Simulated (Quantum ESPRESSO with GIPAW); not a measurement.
# MgH12Br2O6: from the crystal structure to its NMR spectrum

Wanted: NMR shieldings for each site of MgH12Br2O6.

Program: Quantum ESPRESSO with GIPAW 8.0dev (patched build). Level of theory: DFT, PBEsol, plane-wave PAW (pslibrary 1.0.0 recipes), scalar-relativistic, GIPAW; a patched development version of the program. Results are calculated unless marked as measured.

### Step 1. Set-up

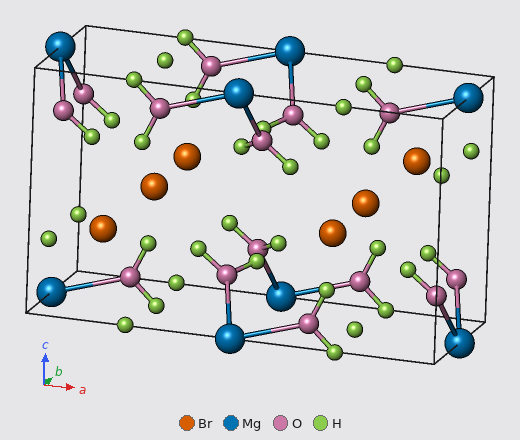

The cell as given, slightly off an axis (bromine orange, magnesium blue, oxygen pink, hydrogen green). This picture shows the conventional cell, with its axes. Bonds to atoms that aren't drawn are left out. Some periodic images of atoms are drawn too.

The cell is a computed entry of the Materials Project.

This structure had its atoms relaxed beforehand (DFT, PBEsol, plane-wave PAW (pslibrary 1.0.0 recipes), Quantum ESPRESSO with GIPAW), starting from the database entry, since shieldings follow bond lengths closely.

### Step 2. Ground state

GIPAW is a response on top of the ground state, so the wavefunctions come first. Their errors pass straight into the induced current, hence the tight threshold. No empty states are asked for: the response is solved without them. The mesh has a spacing of 0.35 Å⁻¹ at most. The PAW files were made with ld1.x from the pslibrary 1.0.0 recipes, with GIPAW reconstruction switched on.

run_scf.py reads:

```python
from ase import Atoms
from ase.calculators.espresso import Espresso, EspressoProfile

atoms = Atoms(
    ['Br', 'Br', 'Mg', 'O', 'O', 'O', 'O', 'O', 'O', 'H', 'H', 'H', 'H', 'H', 'H', 'H', 'H', 'H', 'H', 'H', 'H'],
    cell=[
        [5.28413913, -3.77769300, 0.00000000],
        [5.28413913, 3.77769300, 0.00000000],
        [-0.40151724, 0.00000000, 6.28982499],
    ],
    scaled_positions=[
        [0.18076187, 0.18076187, 0.38168607],
        [0.81923813, 0.81923813, 0.61831393],
        [0.50000000, 0.50000000, 0.00000000],
        [0.73418620, 0.33999174, 0.78114885],
        [0.33999174, 0.73418620, 0.78114885],
        [0.26581380, 0.66000826, 0.21885115],
        [0.66000826, 0.26581380, 0.21885115],
        [0.30934177, 0.30934177, 0.89904533],
        [0.69065823, 0.69065823, 0.10095467],
        [0.24333489, 0.24333489, 0.00240285],
        [0.75666511, 0.75666511, 0.99759715],
        [0.80436268, 0.41277050, 0.68931634],
        [0.41277050, 0.80436268, 0.68931634],
        [0.19563732, 0.58722950, 0.31068366],
        [0.58722950, 0.19563732, 0.31068366],
        [0.76580722, 0.18685131, 0.72842329],
        [0.18685131, 0.76580722, 0.72842329],
        [0.23419278, 0.81314869, 0.27157671],
        [0.81314869, 0.23419278, 0.27157671],
        [0.26854636, 0.26854636, 0.75373703],
        [0.73145364, 0.73145364, 0.24626297],
    ],
    pbc=True,
)
atoms.calc = Espresso(
    profile=EspressoProfile(command='mpirun -np 4 pw.x -nk 4', pseudo_dir='./'),
    pseudopotentials={
        'Br': 'Br.pbesol-dn-kjpaw_psl.1.0.0-gipaw.UPF',
        'Mg': 'Mg.pbesol-spnl-kjpaw_psl.1.0.0-gipaw.UPF',
        'O': 'O.pbesol-n-kjpaw_psl.1.0.0-gipaw.UPF',
        'H': 'H.pbesol-kjpaw_psl.1.0.0-gipaw.UPF',
    },
    input_data={
        'control': {'calculation': 'scf', 'prefix': 'x', 'outdir': './tmp/'},
        'system': {'ecutwfc': 65, 'ecutrho': 390, 'nbnd': 46},
        'electrons': {'conv_thr': 1.0e-10, 'mixing_beta': 0.7, 'electron_maxstep': 100},
    },
    kpts=(3, 3, 3),
    koffset=(0, 0, 0),
)
print('energy', atoms.get_potential_energy(), 'eV')
```

ASE writes espresso.pwi from it and starts pw.x, whose log goes to espresso.pwo.

Launch:

```
$ python run_scf.py
```

Log:

```text
Warning: card &CELL ignored
Warning: card &FCP ignored
Warning: card &RISM ignored
[...]
as large as its charge; the limit is 4.5
     Functions over the limit replaced by smooth ones with the moment of the charge, as mend_augmentation asks: 1
     This moves results (see INPUT_PW). Waves and levels in the save fit builds from 8.0dev_s219 on
     using ibrav=0 with symmetry is DISCOURAGED, use correct ibrav instead

     bravais-lattice index     =            0
     lattice parameter (alat)  =      12.2749  a.u.
     unit-cell volume          =    1694.5956 (a.u.)^3
     number of atoms/cell      =           21
     number of atomic types    =            4
     number of electrons       =        92.00
     number of Kohn-Sham states=           46
     kinetic-energy cutoff     =      65.0000  Ry
     charge density cutoff     =     390.0000  Ry
     scf convergence threshold =      1.0E-10
     mixing beta               =       0.7000
     number of iterations used =            8  plain     mixing
     Exchange-correlation= SLA-PW-PSX-PSC
                           (   1   4  10   8   0   0   0)
[...]
Br               17.00    79.90400     Br( 1.00)
     Mg               10.00    24.30500     Mg( 1.00)
     O                 6.00    15.99900     O ( 1.00)
     H                 1.00     1.00800     H ( 1.00)

      4 Sym. Ops., with inversion, found
[...]
number of k points=    10
[...]
Dense  grid:   220441 G-vectors     FFT dimensions: (  80,  80,  75)

     Smooth grid:   120029 G-vectors     FFT dimensions: (  64,  64,  64)

     Check: negative core charge=   -0.000005

     Initial potential from superposition of free atoms

     starting charge      91.9989, renormalised to      92.0000
     Starting wfcs are   59 randomized atomic wfcs

     Self-consistent Calculation

     iteration #  1     ecut=    65.00 Ry     beta= 0.70
     Davidson diagonalization with overlap
     ethr =  1.00E-02,  avg # of iterations =  2.0

     total energy              =   -1295.79378592 Ry
     estimated scf accuracy    <       2.52443873 Ry

     iteration #  2     ecut=    65.00 Ry     beta= 0.70
     Davidson diagonalization with overlap
     ethr =  2.74E-03,  avg # of iterations =  6.9

     total energy              =   -1296.81459853 Ry
     estimated scf accuracy    <       2.05434070 Ry

     iteration #  3     ecut=    65.00 Ry     beta= 0.70
     Davidson diagonalization with overlap
     ethr =  2.23E-03,  avg # of iterations =  2.9

     total energy              =   -1296.77281941 Ry
     estimated scf accuracy    <       0.37075415 Ry

[...]
total energy              =   -1297.19638988 Ry
[...]
iteration # 29     ecut=    65.00 Ry     beta= 0.70
     Davidson diagonalization with overlap
     ethr =  1.42E-13,  avg # of iterations =  3.4

     total energy              =   -1297.19638988 Ry
     estimated scf accuracy    <          2.5E-10 Ry

     iteration # 30     ecut=    65.00 Ry     beta= 0.70
     Davidson diagonalization with overlap
     ethr =  1.42E-13,  avg # of iterations =  6.2

     End of self-consistent calculation
     [one-electron energies left out]

!    total energy              =   -1297.19638988 Ry
     total all-electron energy =    -11733.690679 Ry
     estimated scf accuracy    <          2.5E-11 Ry

     The total energy is the sum of the following terms:
     one-electron contribution =    -871.37865779 Ry
     hartree contribution      =     437.84900575 Ry
     xc contribution           =    -130.17585440 Ry
     ewald contribution        =    -382.87799961 Ry
     one-center paw contrib.   =    -350.61288382 Ry

     convergence has been achieved in  30 iterations
[...]
JOB DONE.
```

It took 3.1 min on 4 MPI ranks of Arm Neoverse V1, shared host; peak memory 1.8 GiB.

It converged in 30 cycles to an estimated accuracy of 3e-11 Ry, on 10 irreducible k-points.

(Continued in part 2 of 2.)

[Banner, clock, file and message-heading lines were taken out of the pw.x and gipaw.x logs.]

[Logs are printed without paths, hosts, clocks, repeated set-up lines and the standing remarks that a program may print on its own settings, such as how far it seeks lower states.]

[Hosts, paths, dates, database ids (printed as entryN), source tags and the programs' standing remarks are cut or masked in the printed files.]

[Where no reference line passes its bar on scatter, no shift is given, so a measured shift of this compound may stand uncompared.]
